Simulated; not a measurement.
# Eu$_{3}$GdMn$_{8}$As$_{8}$: single-point calculation (part 1 of 2)

The run: single-point calculation of Eu$_{3}$GdMn$_{8}$As$_{8}$ (20 atoms in the cell). Method and program: DFT PBEsol, scalar-relativistic, plane waves, PAW, spin-polarised.

The structure derives from an entry of the Crystallography Open Database. It belongs to a series of runs on one base structure; here: search for the state of the open shells. Figures and captions count atoms from 1; the log counts them from 0 in places.

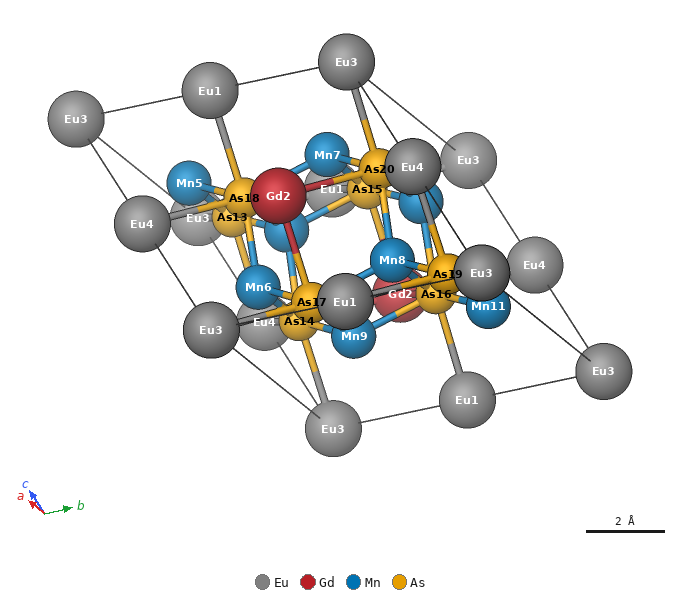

Figure 1. The input geometry (ball-and-stick view of the cell of the calculation, seen at an oblique angle; atoms are numbered from 1 in the order of the input). An atom can appear more than once, as a periodic image.

Input
```yaml
crystal:
  lattice:
    - [0.0, 0.0, 6.894238074]
    - [-3.909125275, -6.7708035893, 0.0]
    - [7.8182505499, -1.0e-10, 0.0]
  atoms:
    - { symbol: Eu, position: [-0.0004791557, 0.4984398711, 0.0001628559], spin: 6.0 }
    - { symbol: Gd, position: [-0.0034619674, 0.5001026977, 0.5016096556], spin: 7.0 }
    - { symbol: Eu, position: [-0.001834613, 1.0018804565, -0.0004898494], spin: 6.0 }
    - { symbol: Eu, position: [0.001949606, 0.9999733745, 0.5022504453], spin: 6.0 }
    - { symbol: Mn, position: [0.6123849404, 0.1618770974, 0.8328438693], spin: 2.4 }
    - { symbol: Mn, position: [0.61292094, 0.1700854396, 0.3373690532], spin: 2.4 }
    - { symbol: Mn, position: [0.6102399181, 0.6710629404, 0.8317179497], spin: 2.4 }
    - { symbol: Mn, position: [0.6145330999, 0.6637842313, 0.3310811566], spin: 2.4 }
    - { symbol: Mn, position: [0.3846500867, 0.335161578, 0.1670568697], spin: 2.4 }
    - { symbol: Mn, position: [0.3823614637, 0.3376934543, 0.6701978985], spin: 2.4 }
    - { symbol: Mn, position: [0.3896765912, 0.8366476584, 0.1696747792], spin: 2.4 }
    - { symbol: Mn, position: [0.3904475883, 0.8362473967, 0.6665221997], spin: 2.4 }
    - { symbol: As, position: [0.2742392378, 0.1669891466, 0.8295467624] }
    - { symbol: As, position: [0.2663681287, 0.16692069, 0.3414574912] }
    - { symbol: As, position: [0.2729215111, 0.6652165002, 0.8285552259] }
    - { symbol: As, position: [0.2666059633, 0.6685399166, 0.3331908736] }
    - { symbol: As, position: [0.7289118169, 0.334338843, 0.1664173293] }
    - { symbol: As, position: [0.7292218334, 0.3323326369, 0.6625811859] }
    - { symbol: As, position: [0.7215139525, 0.8359322346, 0.1696502783] }
    - { symbol: As, position: [0.7246551979, 0.8325160148, 0.667142366] }
basis:
  ecutwfc: 420
kpoints:
  mp_grid: { grid: [1, 1, 1], shift: [0.0, 0.0, 0.0] }
hamiltonian:
  xc: pbesol
scf:
  occupations: { method: gaussian, width: 0.05 }
output:
  forces: true
  stress: true
  eigenvalues: true
  populations: true
  hubbard: { sites: [{ species: Eu, l: f }, { species: Gd, l: f }] }
magnetization:
  spin_polarized: true
```

Run on 8 threads of Intel Xeon (Sapphire Rapids), 64 GiB of memory available, shared host.

Run as:
```bash
dft run input.yaml --threads 8 --pin off --max-ram 14336MiB --backend cpu --events-out ev --progress --plain --runs-dir out
```

What the program printed
```
Warning: where an SCF of this run starts from atoms to list the orders of its open shells, Eu (sites 0, 2, 3, from 0) starts with 6.32 μB on its 4f shell, in the place of the 6.00 μB that the deck gives it: an open f shell starts with all that it can hold by Hund's first rule. To start from spheres of the given moment, type scf.initial_density.shell_occupations: []
Eu: projections on atomic orbitals take those of the free atom [Kr 4d10] 4f7 5s2 5p6 5d0 6s2, of charge +0.00 (hamiltonian.pseudopotentials.projection_atoms); the dataset's partial waves leave at most 1.0e-3 of an orbital's norm unspanned inside its sphere
Gd: projections on atomic orbitals take those of the free atom [Kr 4d10] 4f7 5s2 5p6 5d1 6s2, of charge +0.00 (hamiltonian.pseudopotentials.projection_atoms); the dataset's partial waves leave at most 2.5e-4 of an orbital's norm unspanned inside its sphere
Engine: dft, x86_64-unknown-linux-gnu
Pseudopotentials: kind: paw
Pseudopotential: Eu, paw, valence charge 17, recommended cutoff 420 eV (normal), Eu.paw
Pseudopotential: Gd, paw, valence charge 18, recommended cutoff 420 eV (normal), Gd.paw
Pseudopotential: Mn, paw, valence charge 15, recommended cutoff 420 eV (normal), Mn.paw
Pseudopotential: As, paw, valence charge 15, recommended cutoff 420 eV (normal), As.paw
Functional definition: PBEsol
  exchange = pbesol_x
  correlation = pbesol_c
Crystal: 20 atoms, lattice volume = 364.952 Å³
Basis set: ecut = 420 eV, 7217 PW (Γ), exchange–correlation on 96×108×108 points (8 copies of the dense FFT grid, shifted against one another)
Bands: 212, of which v1, the nominal top of the filled ones, is band 155 counted from 1 (154 counted from 0)
Symmetry: 1 space group operations
Space group: P1 (ITA 1), of the structure as read, at distance tolerance 7.1e-5 Å
Magnetic group: BNS 1.1 (UNI 1), of the structure as read, at distance tolerance 7.1e-5 Å
k-points: 1
Non-local potential: Eu, projectors of the file, l = 0: 3, l = 1: 2, l = 2: 2, l = 3: 3
Non-local potential: Gd, projectors of the file, l = 0: 3, l = 1: 2, l = 2: 2, l = 3: 3
Non-local potential: Mn, projectors of the file, l = 0: 3, l = 1: 2, l = 2: 3, l = 3: 1
Non-local potential: As, projectors of the file, l = 0: 2, l = 1: 2, l = 2: 3, l = 3: 1
PAW form: soft (Blöchl's): semilocal exchange-correlation on the pseudo side does not see the compensation charge
PAW frozen core: Eu, regenerated for the run's functional, and the local potential with it (the file was generated under x = pbe(κ = 0.804, μ = 0.2195149727645171), c = pbe(β = 0.06672455060314922))
PAW frozen core: Gd, regenerated for the run's functional, and the local potential with it (the file was generated under x = pbe(κ = 0.804, μ = 0.2195149727645171), c = pbe(β = 0.06672455060314922))
PAW frozen core: Mn, regenerated for the run's functional, and the local potential with it (the file was generated under x = pbe(κ = 0.804, μ = 0.2195149727645171), c = pbe(β = 0.06672455060314922))
PAW frozen core: As, regenerated for the run's functional, and the local potential with it (the file was generated under x = pbe(κ = 0.804, μ = 0.2195149727645171), c = pbe(β = 0.06672455060314922))
PAW one-centre angular grid: Eu, 590 points (default); XC on 64 Gauss nodes
PAW one-centre angular grid: Gd, 590 points (default); XC on 64 Gauss nodes
PAW one-centre angular grid: Mn, 590 points (default); XC on 64 Gauss nodes
PAW one-centre angular grid: As, 590 points (default); XC on 64 Gauss nodes
Initial density: superposition of atomic densities (chi_scale 0.1, normalization cell, long waves kept (reshape's long-wave potential 0.04 eV rms))
Starting moments: Σ|m| = 44.2 μB on 12 of 20 sites
Initial wavefunctions: pseudopotential atomic-orbital guess
Functional: x = pbesol(κ = 0.804, μ = 0.12345679012345678), c = pbesol(β = 0.046)
SCF iter   1: F=—  HF=-104685.885736 eV  |F-HF|=—  |Δ(HF+E_count)|=         —  Δρ=4.57e-2 (↑3.79e-2 ↓4.57e-2)  dr2=3.11e1  dr2_m=1.68e0  M=45.517 μB ∫|m|=46.582 μB  β_m=0.30  ethr=3.10e-3  ⟨swp⟩=6.0  Hψ=1502  notcnv=0
Mixer restart at iter 1: flushing history
preconditioner: auto → Kerker (q_TF=auto, 2.654 Å⁻¹)  [metal: Δε(μ)=0.050 eV  Ē_g=8.868 eV  σ=0.050 eV  W_gap=0.44  n_scr=130 (ndim 8)  ℏωp=24.1 eV  f_vac=0.000  D(μ)=45.29/eV (n_scr^D=652)]
spin=Collinear: Kerker preconditioning applied to the charge; magnetization (m = ρ↑ − ρ↓) channel mixes plain (no charge-response kernel on spin).
SCF iter   2: F=—  HF=-104679.518387 eV  |F-HF|=—  |Δ(HF+E_count)|=    6.37e0  Δρ=2.71e-2 (↑2.11e-2 ↓2.71e-2)  dr2=6.46e0  dr2_m=1.36e0  M=45.851 μB ∫|m|=47.343 μB  β_m=0.37  ethr=3.10e-3  ⟨swp⟩=3.0  Hψ=664  notcnv=0  defer=61
preconditioner: auto → Resta (q_TF=auto, 2.654 Å⁻¹)  ε∞=8.1  [insulator: Δε(μ)=0.143 eV  Ē_g=9.122 eV  σ=0.050 eV  W_gap=0.61  n_scr=130 (ndim 8)  ℏωp=24.4 eV  f_vac=0.000  D(μ)=36.76/eV (n_scr^D=476)  ε∞_Penn≈8.1]
spin=Collinear: Resta preconditioning applied to the charge; magnetization (m = ρ↑ − ρ↓) channel mixes plain (no charge-response kernel on spin).
SCF iter   3: F=—  HF=-104682.023234 eV  |F-HF|=—  |Δ(HF+E_count)|=    2.50e0  Δρ=1.85e-2 (↑1.85e-2 ↓1.41e-2)  dr2=2.18e0  dr2_m=5.68e-1  M=46.164 μB ∫|m|=47.876 μB  β_m=0.65  ethr=2.09e-3  ⟨swp⟩=2.5  Hψ=504  notcnv=0  defer=61
SCF iter   4: F=—  HF=-104685.665003 eV  |F-HF|=—  |Δ(HF+E_count)|=    3.64e0  Δρ=9.84e-3 (↑9.84e-3 ↓6.69e-3)  dr2=1.08e0  dr2_m=7.54e-2  M=46.545 μB ∫|m|=48.431 μB  β_m=0.83  ethr=7.06e-4  ⟨swp⟩=3.0  Hψ=662  notcnv=0  defer=61
SCF iter   5: F=—  HF=-104686.267077 eV  |F-HF|=—  |Δ(HF+E_count)|=   6.02e-1  Δρ=1.10e-2 (↑1.10e-2 ↓4.50e-3)  dr2=6.75e-1  dr2_m=8.38e-2  M=46.845 μB ∫|m|=48.734 μB  β_m=0.69  ethr=3.50e-4  ⟨swp⟩=3.0  Hψ=821  notcnv=0  defer=59
SCF iter   6: F=—  HF=-104686.277585 eV  |F-HF|=—  |Δ(HF+E_count)|=   1.05e-2  Δρ=3.81e-3 (↑3.81e-3 ↓3.07e-3)  dr2=1.66e-1  dr2_m=9.05e-3  M=46.911 μB ∫|m|=48.798 μB  β_m=0.85  ethr=2.19e-4  ⟨swp⟩=3.0  Hψ=828  notcnv=0  defer=59
SCF iter   7: F=—  HF=-104686.332189 eV  |F-HF|=—  |Δ(HF+E_count)|=         —  Δρ=3.58e-3 (↑3.58e-3 ↓7.23e-4)  dr2=6.13e-2  dr2_m=9.20e-3  M=46.962 μB ∫|m|=48.881 μB  β_m=0.85  ethr=5.36e-5  ⟨swp⟩=2.5  Hψ=850  notcnv=0  defer=59
Mixer restart at iter 7: flushing history
SCF iter   8: F=—  HF=-104686.338311 eV  |F-HF|=—  |Δ(HF+E_count)|=   6.12e-3  Δρ=4.77e-3 (↑4.77e-3 ↓1.50e-3)  dr2=1.14e-1  dr2_m=1.14e-2  M=46.996 μB ∫|m|=48.939 μB  β_m=0.53  ethr=1.98e-5  ⟨swp⟩=2.5  Hψ=863  notcnv=0  defer=61
SCF iter   9: F=—  HF=-104686.316226 eV  |F-HF|=—  |Δ(HF+E_count)|=   2.21e-2  Δρ=7.67e-4 (↑7.67e-4 ↓4.33e-4)  dr2=4.03e-3  dr2_m=3.23e-4  M=46.985 μB ∫|m|=48.916 μB  β_m=0.75  ethr=1.98e-5  ⟨swp⟩=2.5  Hψ=809  notcnv=0  defer=61
SCF iter  10: F=—  HF=-104686.316058 eV  |F-HF|=—  |Δ(HF+E_count)|=   1.67e-4  Δρ=4.81e-4 (↑4.81e-4 ↓1.64e-4)  dr2=9.57e-4  dr2_m=1.65e-4  M=46.982 μB ∫|m|=48.907 μB  β_m=0.62  ethr=1.30e-6  ⟨swp⟩=2.0  Hψ=747  notcnv=0  defer=61
SCF iter  11: F=—  HF=-104686.315860 eV  |F-HF|=—  |Δ(HF+E_count)|=   1.98e-4  Δρ=1.16e-4 (↑8.28e-5 ↓1.16e-4)  dr2=9.56e-5  dr2_m=2.08e-5  M=46.985 μB ∫|m|=48.909 μB  β_m=0.81  ethr=3.10e-7  ⟨swp⟩=2.0  Hψ=773  notcnv=0  defer=61
SCF iter  12: F=—  HF=-104686.319810 eV  |F-HF|=—  |Δ(HF+E_count)|=   3.95e-3  Δρ=1.22e-4 (↑1.22e-4 ↓4.68e-5)  dr2=7.59e-5  dr2_m=8.63e-6  M=46.986 μB ∫|m|=48.909 μB  β_m=0.67  ethr=3.09e-8  ⟨swp⟩=2.0  Hψ=728  notcnv=0  defer=61
SCF iter  13: F=—  HF=-104686.319799 eV  |F-HF|=—  |Δ(HF+E_count)|=   1.05e-5  Δρ=4.19e-5 (↑4.19e-5 ↓2.80e-5)  dr2=1.09e-5  dr2_m=1.49e-6  M=46.987 μB ∫|m|=48.910 μB  β_m=0.65  ethr=2.46e-8  ⟨swp⟩=2.0  Hψ=725  notcnv=0  defer=61
SCF iter  14: F=—  HF=-104686.319801 eV  |F-HF|=—  |Δ(HF+E_count)|=   2.17e-6  Δρ=1.67e-5 (↑1.24e-5 ↓1.67e-5)  dr2=1.41e-6  dr2_m=4.15e-7  M=46.987 μB ∫|m|=48.910 μB  β_m=0.75  ethr=3.52e-9  ⟨swp⟩=2.5  Hψ=719  notcnv=0  defer=61
SCF iter  15: F=—  HF=-104723.523324 eV  |F-HF|=—  |Δ(HF+E_count)|=         —  Δρ=2.60e-1 (↑2.60e-1 ↓2.48e-1)  dr2=5.28e-1  dr2_m=2.15e2  M=9.051 μB ∫|m|=45.636 μB  β_m=1.00  ethr=4.57e-10  ⟨swp⟩=2.5  Hψ=727  notcnv=0  defer=61
Mixer restart at iter 15: flushing history
SCF iter  16: F=—  HF=-104687.677870 eV  |F-HF|=—  |Δ(HF+E_count)|=    3.58e1  Δρ=4.47e-2 (↑1.10e-2 ↓4.47e-2)  dr2=3.52e0  dr2_m=2.53e0  M=7.759 μB ∫|m|=48.651 μB  β_m=0.75  ethr=1.62e-5  ⟨swp⟩=5.0  Hψ=1257  notcnv=0  defer=61
SCF iter  17: F=—  HF=-104687.391245 eV  |F-HF|=—  |Δ(HF+E_count)|=   2.87e-1  Δρ=1.99e-2 (↑1.87e-2 ↓1.99e-2)  dr2=4.58e0  dr2_m=2.48e-2  M=8.321 μB ∫|m|=48.345 μB  β_m=0.63  ethr=1.62e-5  ⟨swp⟩=5.0  Hψ=1342  notcnv=0  defer=69
SCF iter  18: F=—  HF=-104686.733067 eV  |F-HF|=—  |Δ(HF+E_count)|=   6.58e-1  Δρ=7.15e-3 (↑5.62e-3 ↓7.15e-3)  dr2=1.34e-2  dr2_m=1.34e-1  M=7.820 μB ∫|m|=48.962 μB  β_m=0.79  ethr=1.62e-5  ⟨swp⟩=3.5  Hψ=1097  notcnv=0  defer=66
SCF iter  19: F=—  HF=-104686.741760 eV  |F-HF|=—  |Δ(HF+E_count)|=   8.69e-3  Δρ=2.47e-3 (↑2.47e-3 ↓2.35e-3)  dr2=1.35e-2  dr2_m=1.57e-2  M=7.760 μB ∫|m|=49.157 μB  β_m=0.61  ethr=4.35e-6  ⟨swp⟩=3.0  Hψ=830  notcnv=0  defer=66
SCF iter  20: F=—  HF=-104686.731578 eV  |F-HF|=—  |Δ(HF+E_count)|=   1.02e-2  Δρ=6.00e-4 (↑5.40e-4 ↓6.00e-4)  dr2=6.46e-4  dr2_m=9.61e-4  M=7.709 μB ∫|m|=49.212 μB  β_m=0.81  ethr=4.35e-6  ⟨swp⟩=2.0  Hψ=769  notcnv=0  defer=66
SCF iter  21: F=—  HF=-104686.732071 eV  |F-HF|=—  |Δ(HF+E_count)|=   4.93e-4  Δρ=3.99e-4 (↑3.32e-4 ↓3.99e-4)  dr2=1.03e-3  dr2_m=2.08e-4  M=7.674 μB ∫|m|=49.228 μB  β_m=0.76  ethr=2.09e-7  ⟨swp⟩=2.0  Hψ=756  notcnv=0  defer=66
SCF iter  22: F=—  HF=-104686.732174 eV  |F-HF|=—  |Δ(HF+E_count)|=   1.03e-4  Δρ=4.80e-4 (↑1.72e-4 ↓4.80e-4)  dr2=7.50e-4  dr2_m=2.51e-4  M=7.660 μB ∫|m|=49.236 μB  β_m=0.71  ethr=2.09e-7  ⟨swp⟩=2.0  Hψ=741  notcnv=0  defer=66
SCF iter  23: F=—  HF=-104686.732176 eV  |F-HF|=—  |Δ(HF+E_count)|=   2.27e-6  Δρ=9.46e-5 (↑9.46e-5 ↓7.32e-5)  dr2=9.80e-5  dr2_m=8.30e-6  M=7.651 μB ∫|m|=49.242 μB  β_m=0.68  ethr=2.09e-7  ⟨swp⟩=2.0  Hψ=716  notcnv=0  defer=66
SCF iter  24: F=—  HF=-104686.732168 eV  |F-HF|=—  |Δ(HF+E_count)|=   8.52e-6  Δρ=6.04e-5 (↑2.34e-5 ↓6.04e-5)  dr2=9.24e-6  dr2_m=4.44e-6  M=7.650 μB ∫|m|=49.243 μB  β_m=0.69  ethr=3.17e-8  ⟨swp⟩=2.0  Hψ=706  notcnv=0  defer=66
SCF iter  25: F=—  HF=-104765.519594 eV  |F-HF|=—  |Δ(HF+E_count)|=         —  Δρ=5.45e-1 (↑5.45e-1 ↓5.24e-1)  dr2=1.16e0  dr2_m=9.56e2  M=-33.000 μB ∫|m|=48.399 μB  β_m=1.00  ethr=2.99e-9  ⟨swp⟩=2.5  Hψ=731  notcnv=0  defer=66
Mixer restart at iter 25: flushing history
SCF iter  26: F=—  HF=-104690.140336 eV  |F-HF|=—  |Δ(HF+E_count)|=    7.54e1  Δρ=5.37e-2 (↑6.26e-3 ↓5.37e-2)  dr2=6.98e0  dr2_m=2.86e0  M=-33.000 μB ∫|m|=49.235 μB  β_m=0.69  ethr=1.62e-5  ⟨swp⟩=4.0  Hψ=1216  notcnv=0  defer=66
SCF iter  27: F=—  HF=-104688.691675 eV  |F-HF|=—  |Δ(HF+E_count)|=    1.45e0  Δρ=3.04e-2 (↑5.25e-3 ↓3.04e-2)  dr2=3.72e0  dr2_m=6.82e-1  M=-33.000 μB ∫|m|=49.100 μB  β_m=0.55  ethr=1.62e-5  ⟨swp⟩=5.5  Hψ=1301  notcnv=0  defer=56
SCF iter  28: F=—  HF=-104686.621060 eV  |F-HF|=—  |Δ(HF+E_count)|=    2.07e0  Δρ=2.72e-3 (↑2.42e-3 ↓2.72e-3)  dr2=2.24e-2  dr2_m=1.92e-2  M=-33.000 μB ∫|m|=49.124 μB  β_m=0.77  ethr=1.62e-5  ⟨swp⟩=7.0  Hψ=1355  notcnv=0  defer=69
SCF iter  29: F=—  HF=-104686.625523 eV  |F-HF|=—  |Δ(HF+E_count)|=   4.46e-3  Δρ=2.50e-3 (↑8.86e-4 ↓2.50e-3)  dr2=3.13e-2  dr2_m=2.84e-3  M=-33.000 μB ∫|m|=49.164 μB  β_m=0.63  ethr=7.26e-6  ⟨swp⟩=3.5  Hψ=884  notcnv=0  defer=69
SCF iter  30: F=—  HF=-104686.617618 eV  |F-HF|=—  |Δ(HF+E_count)|=   7.91e-3  Δρ=7.91e-4 (↑5.01e-4 ↓7.91e-4)  dr2=3.16e-3  dr2_m=6.42e-4  M=-33.000 μB ∫|m|=49.145 μB  β_m=0.65  ethr=7.26e-6  ⟨swp⟩=2.0  Hψ=773  notcnv=0  defer=69
SCF iter  31: F=—  HF=-104686.617849 eV  |F-HF|=—  |Δ(HF+E_count)|=         —  Δρ=4.06e-4 (↑2.16e-4 ↓4.06e-4)  dr2=5.44e-4  dr2_m=2.40e-4  M=-33.000 μB ∫|m|=49.149 μB  ethr=1.02e-6  ⟨swp⟩=2.0  Hψ=664  notcnv=0  defer=69
Mixer restart at iter 31: flushing history
SCF iter  32: F=—  HF=-104686.732168 eV  |F-HF|=—  |Δ(HF+E_count)|=         —  Δρ=3.76e-5 (↑2.27e-5 ↓3.76e-5)  dr2=1.17e-5  dr2_m=6.97e-7  M=7.650 μB ∫|m|=49.242 μB  β_m=0.65  ethr=2.99e-9  ⟨swp⟩=4.0  Hψ=1244  notcnv=0  defer=33
SCF iter  33: F=—  HF=-104686.732171 eV  |F-HF|=—  |Δ(HF+E_count)|=   3.24e-6  Δρ=2.27e-5 (↑1.11e-5 ↓2.27e-5)  dr2=2.06e-6  dr2_m=4.21e-7  M=7.649 μB ∫|m|=49.243 μB  β_m=0.57  ethr=2.99e-9  ⟨swp⟩=2.0  Hψ=778  notcnv=0  defer=33
SCF iter  34: F=—  HF=-104686.732170 eV  |F-HF|=—  |Δ(HF+E_count)|=   9.47e-7  Δρ=1.02e-5 (↑7.84e-6 ↓1.02e-5)  dr2=8.65e-7  dr2_m=1.21e-7  M=7.649 μB ∫|m|=49.243 μB  β_m=0.66  ethr=6.65e-10  ⟨swp⟩=2.0  Hψ=733  notcnv=0  defer=33
SCF iter  35: F=—  HF=-104686.732171 eV  |F-HF|=—  |Δ(HF+E_count)|=   1.71e-7  Δρ=5.53e-6 (↑3.37e-6 ↓5.53e-6)  dr2=1.33e-7  dr2_m=4.40e-8  M=7.649 μB ∫|m|=49.243 μB  β_m=0.63  ethr=2.80e-10  ⟨swp⟩=2.0  Hψ=592  notcnv=0  defer=33
SCF iter  36: F=—  HF=-104686.732171 eV  |F-HF|=—  |Δ(HF+E_count)|=  8.44e-10  Δρ=2.39e-6 (↑1.97e-6 ↓2.39e-6)  dr2=3.97e-8  dr2_m=5.55e-9  M=7.649 μB ∫|m|=49.243 μB  β_m=0.64  ethr=4.30e-11  ⟨swp⟩=2.0  Hψ=732  notcnv=0  defer=33
SCF iter  37: F=—  HF=-104686.732171 eV  |F-HF|=—  |Δ(HF+E_count)|=   5.06e-9  Δρ=1.51e-6 (↑1.10e-6 ↓1.51e-6)  dr2=3.50e-9  dr2_m=4.84e-9  M=7.649 μB ∫|m|=49.243 μB  β_m=0.66  ethr=1.29e-11  ⟨swp⟩=2.0  Hψ=718  notcnv=0  defer=33
SCF iter  38: F=—  HF=-104686.732171 eV  |F-HF|=—  |Δ(HF+E_count)|=  3.49e-10  Δρ=4.80e-7 (↑4.80e-7 ↓3.25e-7)  dr2=1.15e-9  dr2_m=3.31e-10  M=7.649 μB ∫|m|=49.243 μB  β_m=0.67  ethr=1.13e-12  ⟨swp⟩=2.5  Hψ=731  notcnv=0  defer=33
SCF iter  39: F=—  HF=-104686.732171 eV  |F-HF|=—  |Δ(HF+E_count)|=  2.04e-10  Δρ=4.47e-7 (↑2.33e-7 ↓4.47e-7)  dr2=8.09e-10  dr2_m=2.31e-10  M=7.649 μB ∫|m|=49.243 μB  β_m=0.60  ethr=1.00e-12  ⟨swp⟩=2.0  Hψ=654  notcnv=0  defer=33
SCF iter  40: F=-104686.732170 eV  HF=-104686.732171 eV  |F-HF|=6.58e-8  |Δ(HF+E_count)|=   1.14e-9  Δρ=3.39e-6 (↑3.39e-6 ↓1.54e-6)  dr2=6.49e-8  dr2_m=1.16e-8  M=7.649 μB ∫|m|=49.243 μB  ethr=1.00e-12  ⟨swp⟩=8.0  Hψ=1565  notcnv=0
SCF 1 converged in 40 iterations: F = -104686.732170 eV  dr2 = 6.49e-8
  greatest PAW one-centre occupation: 1.001 electrons in one spin orbital (limit 2), on the Mn atom at site 10 (counted from 0), in its partial waves of l = 1
```

Time and hardware: the PBEsol single point behind this (20 atoms in its input) took 14 s of wall time on 8 threads of Intel Xeon Platinum 8488C (Sapphire Rapids). The machine was shared with other jobs. The program was a development build.
